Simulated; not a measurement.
# SiH4 on C (001), part 4 of 4

This session takes C and sets out to compare the adsorption sites of SiH4.

DFT PBE+D3(BJ), scalar-relativistic, plane waves, PAW. Earlier steps stand in the parts before.

## Step 6: The same system, input altered

File input.yaml:

```yaml
crystal:
  lattice:
    - [4.9300990165, 0.0, 0.0]
    - [-2.4650495082, 4.2695909914, 0.0]
    - [0.0, 0.0, 27.6849021521]
  atoms:
    - { symbol: C, position: [0.8333333333, 0.6666666667, 0.3070265502] }
    - { symbol: C, position: [0.8333333333, 0.1666666667, 0.3070265502] }
    - { symbol: C, position: [0.3333333333, 0.6666666667, 0.3070265502] }
    - { symbol: C, position: [0.3333333333, 0.1666666667, 0.3070265502] }
    - { symbol: C, position: [0.6666666667, 0.3333333333, 0.3070847049] }
    - { symbol: C, position: [0.6666666667, 0.8333333333, 0.3070847049] }
    - { symbol: C, position: [0.1666666667, 0.3333333333, 0.3070847049] }
    - { symbol: C, position: [0.1666666667, 0.8333333333, 0.3070847049] }
    - { symbol: C, position: [0.1666664822, 0.8333332305, 0.4287431883] }
    - { symbol: C, position: [0.1666666667, 0.3333333333, 0.4287395577] }
    - { symbol: C, position: [0.6666667695, 0.8333332517, 0.4287431883] }
    - { symbol: C, position: [0.6666667483, 0.3333335178, 0.4287431883] }
    - { symbol: C, position: [5.755e-07, 0.4999994301, 0.4287979273] }
    - { symbol: C, position: [5.699e-07, 1.1454e-06, 0.4287979273] }
    - { symbol: C, position: [0.4999988546, 0.4999994245, 0.4287979273] }
    - { symbol: C, position: [0.5, 0.0, 0.4288003438] }
    - { symbol: C, position: [0.5, 0.0, 0.5503660729] }
    - { symbol: C, position: [0.4999998101, 0.4999998543, 0.5503239079] }
    - { symbol: C, position: [4.42e-08, 1.899e-07, 0.5503239079] }
    - { symbol: C, position: [1.457e-07, 0.4999999558, 0.5503239079] }
    - { symbol: C, position: [0.3333325455, 0.6666652793, 0.550352461] }
    - { symbol: C, position: [0.3333327338, 0.1666674545, 0.550352461] }
    - { symbol: C, position: [0.8333333333, 0.6666666667, 0.5503936267] }
    - { symbol: C, position: [0.8333347207, 0.1666672662, 0.550352461] }
    - { symbol: H, position: [0.1666666667, 0.3333333333, 0.6443855336] }
    - { symbol: Si, position: [0.1666666667, 0.3333333333, 0.6981531502] }
    - { symbol: H, position: [0.16699354, 0.6190581127, 0.7160217346] }
    - { symbol: H, position: [-0.1190581127, 0.0479354273, 0.7160217346] }
    - { symbol: H, position: [0.4520645727, 0.33300646, 0.7160217346] }
basis:
  ecutwfc: 420
kpoints:
  mp_grid: { grid: [6, 6, 1] }
hamiltonian:
  xc: pbe
  dispersion: d3bj
scf:
  occupations: { method: gaussian, width: 0.05 }
  max_iter: 5
output:
  forces: true
  eigenvalues: true
efield:
  axis: 3
  dipole_correction: true
  ramp_width: 0.04
```

The run is started by

```bash
$ dft run input.yaml --threads 4 --pin off --max-ram 10240MiB --backend cpu --events-out ev --progress --plain --runs-dir out
```

Log:

```text
Warning: RAYON_NUM_THREADS=4 ignored (pool sized by the plan → 4); use --threads N
Engine: dft, aarch64-unknown-linux-gnu
Pseudopotentials: kind: paw
Pseudopotential: C, paw, valence charge 4, recommended cutoff 420 eV (normal), C.paw
Pseudopotential: H, paw, valence charge 1, recommended cutoff 420 eV (normal), H.paw
Pseudopotential: Si, paw, valence charge 4, recommended cutoff 420 eV (normal), Si.paw
Functional definition: PBE
  parameter kappa = 0.804
  parameter beta = 0.06672455060314922
  exchange = pbe_x(kappa = kappa, mu = beta*pi^2/3)
  correlation = pbe_c(beta = beta)
Crystal: 29 atoms, lattice volume = 582.754 Å³
Basis set: ecut = 420 eV, 11391 PW (Γ), exchange–correlation on 72×72×384 points (8 copies of the dense FFT grid, shifted against one another)
Bands: 81, of which v1, the nominal top of the filled ones, is band 52 counted from 1 (51 counted from 0)
Symmetry: 3 space group operations
Space group: P3 (ITA 143), of the structure as read, at distance tolerance 8.4e-5 Å
k-points: 8 of 36 (time reversal used)
Non-local potential: C, projectors of the file, l = 0: 2, l = 1: 2, l = 2: 1
Non-local potential: H, projectors of the file, l = 0: 2, l = 1: 1
Non-local potential: Si, projectors of the file, l = 0: 2, l = 1: 2, l = 2: 2
PAW form: soft (Blöchl's): semilocal exchange-correlation on the pseudo side does not see the compensation charge
PAW one-centre angular grid: C, 110 points (default); XC on 64 Gauss nodes
PAW one-centre angular grid: H, 110 points (default); XC on 64 Gauss nodes
PAW one-centre angular grid: Si, 110 points (default); XC on 64 Gauss nodes
Initial density: superposition of atomic densities (neutral atoms: chi_scale 0, normalization atom), corrected by the library's trained network
Initial wavefunctions: pseudopotential atomic-orbital guess
Functional: x = pbe(κ = 0.804, μ = 0.2195149727645171), c = pbe(β = 0.06672455060314922)
SCF iter   1: F=—  HF=-6725.062930 eV  |F-HF|=—  |Δ(HF+E_count)|=         —  Δρ=2.41e-3  dr2=1.36e-1  ethr=1.77e-3  p=-0.022 e·Å  D=-6.79e-3 V/Å  ΔV_dip=0.19 eV  dr2_dipole=2.92e-2  V_vac-E_F(+/−)=4.64/4.46 eV  ⟨swp⟩=9.1  Hψ=3597  notcnv=0  defer=97
efield: sawtooth ramp at fractional position 0.9915 (placed from the atoms, in the widest stretch of the axis that holds none; the zero of the levels goes with the place), width 0.0400; the density the first Hamiltonian is built on has a dipole p = -0.022 e·Å; the dipole correction subtracts the counter field D = -6.79e-3 V/Å, which shifts the + side's vacuum level by +0.19 eV against the − side's; the planar-averaged density in the ramp window peaks in size at 2.9e-5 e/Å³
preconditioner: auto → LDOS  [insulator: Δε(μ)=0.132 eV  Ē_g=14.628 eV  σ=0.050 eV  W_gap=0.94  n_scr=96 (ndim 8)  ℏωp=15.7 eV  f_vac=0.522  D(μ)=0.44/eV (n_scr^D=2)  ε∞_Penn≈2.2  β→1.0]
SCF iter   2: F=—  HF=-6725.101329 eV  |F-HF|=—  |Δ(HF+E_count)|=   3.84e-2  Δρ=2.21e-3  dr2=2.39e-1  ethr=1.31e-4  p=0.029 e·Å  D=9.16e-3 V/Å  ΔV_dip=-0.25 eV  dr2_dipole=5.72e-2  V_vac-E_F(+/−)=4.09/4.35 eV  ⟨swp⟩=3.1  Hψ=1100  notcnv=0  defer=175
preconditioner: auto → Resta (q_TF=auto, 2.047 Å⁻¹)  ε∞=2.2  [insulator: Δε(μ)=0.377 eV  Ē_g=14.479 eV  σ=0.050 eV  W_gap=1.00  n_scr=96 (ndim 8)  ℏωp=15.7 eV  f_vac=0.519  D(μ)=0.00/eV (n_scr^D=0)  ε∞_Penn≈2.2  vacuum switching on, ρ_ref=1.5e-2 e/Å³  β→0.5]
SCF iter   3: F=—  HF=-6725.056029 eV  |F-HF|=—  |Δ(HF+E_count)|=   4.53e-2  Δρ=5.98e-4  dr2=2.20e-3  ethr=1.31e-4  p=-0.009 e·Å  D=-2.73e-3 V/Å  ΔV_dip=0.08 eV  dr2_dipole=1.59e-4  V_vac-E_F(+/−)=4.40/4.33 eV  ⟨swp⟩=33.1  Hψ=6876  notcnv=0
SCF iter   4: F=—  HF=-6725.061593 eV  |F-HF|=—  |Δ(HF+E_count)|=   5.56e-3  Δρ=1.02e-3  dr2=7.57e-2  ethr=2.11e-6  p=-0.023 e·Å  D=-7.27e-3 V/Å  ΔV_dip=0.20 eV  dr2_dipole=2.79e-2  V_vac-E_F(+/−)=4.41/4.21 eV  ⟨swp⟩=22.6  Hψ=4568  notcnv=0
SCF iter   5: F=—  HF=-6725.057010 eV  |F-HF|=—  |Δ(HF+E_count)|=   4.58e-3  Δρ=1.37e-4  dr2=1.28e-4  ethr=2.11e-6  p=-0.008 e·Å  D=-2.35e-3 V/Å  ΔV_dip=0.07 eV  dr2_dipole=7.34e-6  V_vac-E_F(+/−)=4.34/4.28 eV  ⟨swp⟩=22.0  Hψ=4288  notcnv=0
Error: did not converge after 5 iterations: dr2 = 1.28e-4 (threshold 1.00e-7), under the density mixer `msr1`, which `scf.mixing.algorithm: auto` chose by the deck's other keys (type `scf.mixing.algorithm: msr1` to keep it); raise `scf.max_iter`, which need not help a stalled SCF, or adjust the mixing (`scf.mixing`) or, under a smearing, its width (`scf.occupations.width`, in either direction: another width is another result); this SCF holds its density and magnetisation to the symmetry operations that it keeps, and cannot end on a state that breaks one of them: if the state sought breaks one, re-run with `crystal.symmetry.detect: false`, without `crystal.symmetry.time_reversal: true`, on a non-collinear deck whose state breaks time reversal, with `crystal.symmetry.time_reversal: false` beside it (there exact exchange or a DFT+U term alone can polarise the run; a magnetic state wants starting moments), where the deck allows it (that run may end on another state, and need not converge either); this run sums exchange and correlation on more points than the dense box has (`basis.xc_grid`), where a deck that converges on the dense box may not converge: try another level (where the key is left out runs that use forces, runs that use the stress, dielectric runs by a finite field, finite-displacement phonons, runs of phonons.displacement_patterns under a GGA or a meta-GGA, phonons by method: dfpt, dielectric runs by the response, runs on support functions, runs on PAW files under a meta-GGA or a hybrid on one, runs at kind: all_electron or under a hybrid on a GGA, runs under a text's formulas of a gradient, and runs on PAW files that evaluate rPW86 or Becke's exchange or LYP's correlation can take a finer level, which can go by the root key accuracy; a number is taken as typed), or, where it is served, `1`, the dense box, on which forces and the stress change with where the atoms sit on the grid; a lower level also moves a field's Born charges, by the response (dielectric, § Limitations, in the input reference) or by a finite field; under a meta-GGA, try another mixer (`scf.mixing.algorithm: anderson` or `broyden`); mind that the stability of the state on which such a run converges can go unchecked at the default of `scf.lower_state_search`; see `basis.xc_grid`, Limitations — the other mixer that `auto` picks from is left to try (`scf.mixing.algorithm: broyden`); it can need more iterations, either can converge an SCF that the other leaves open, and the two can end on different states; the input reference at `scf.mixing.algorithm` says more, and from which start to try it
```

Wall time 16 s (4 threads of Arm Neoverse V1, shared host); peak memory 1.2 GiB.

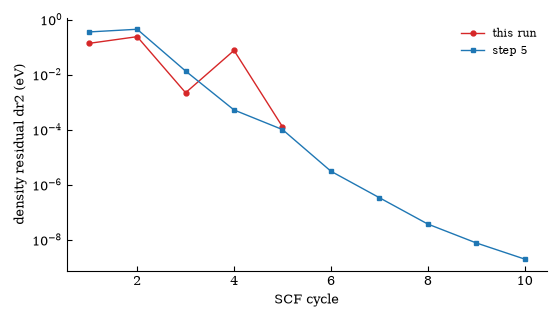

Residual by cycle in both runs.

## Step 7: Reading the log

After 5 cycles the loop was ended unconverged. The density residual dr2 fell from 0.136 to 1.3e-4 eV (threshold 1.0e-7) and was still falling. Its numbers are not properties of the system.

In the input, scf.max_iter is 5. The cap on SCF cycles is too low for this system: the loop was cut off before the input and output densities agreed.

Fix: delete scf.max_iter (the default then holds).

## Step 8: SiH4: energies by site

E_ads = E(slab + SiH4) − E(slab) − E(free SiH4), negative where bound. The free SiH4 was computed alone in a box, spin-polarised where it has unpaired electrons: -699.293 eV. Places are fractions of a and b; there is one adsorbate per 21.0 Å². Heights count from the highest slab atom, and bonded means within 1.25 times the sum of covalent radii.

```csv
start,ends at,E_ads (eV),height (Å),shortest contact (Å),"Δφ, top (eV)",Δ dipole (e·Å),in one piece
"top (C) at (0.83, 0.17)","(0.83, 0.17), 0 bonded",-0.22,2.71,H–C 2.72,+0.07,-0.008,yes
"hollow (nearest C) at (0.17, 0.33)","(0.17, 0.33), 0 bonded",-0.23,2.60,H–C 2.97,+0.07,-0.008,yes
```

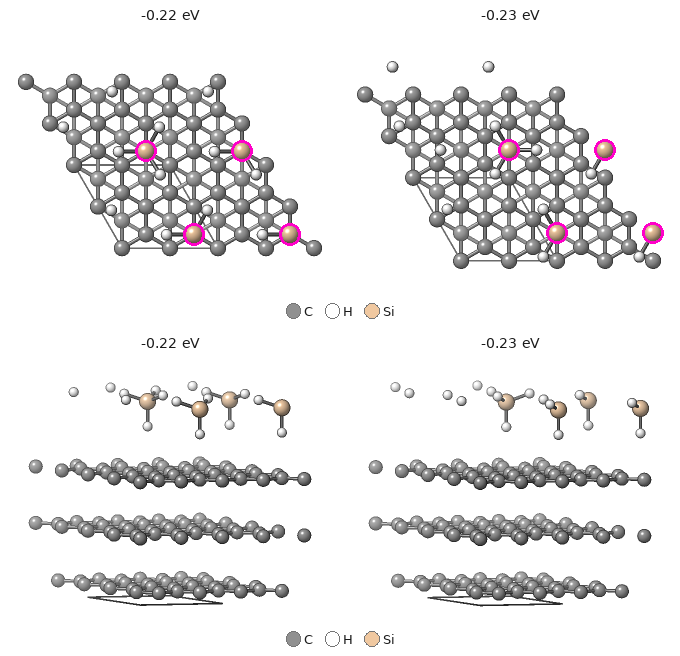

The relaxed ends in the table's order, from above (the anchoring atom ringed) and from the side. 2×2 surface cells are drawn, with atoms on the cell's edges repeated; the outline under the slab is one cell, and the vacuum is left out.

## Step 9: Summary of results

The summary covers parts 1 to 4.

| quantity | value |
| --- | --- |
| SiH4: lowest end | E_ads -0.23 eV, from the hollow (nearest C) start, 0 bonded, 2.60 Å high |

In words: SiH4 binds with 0.23 eV at best, as in physisorption or a weak bond; the ends span 0.01 eV.
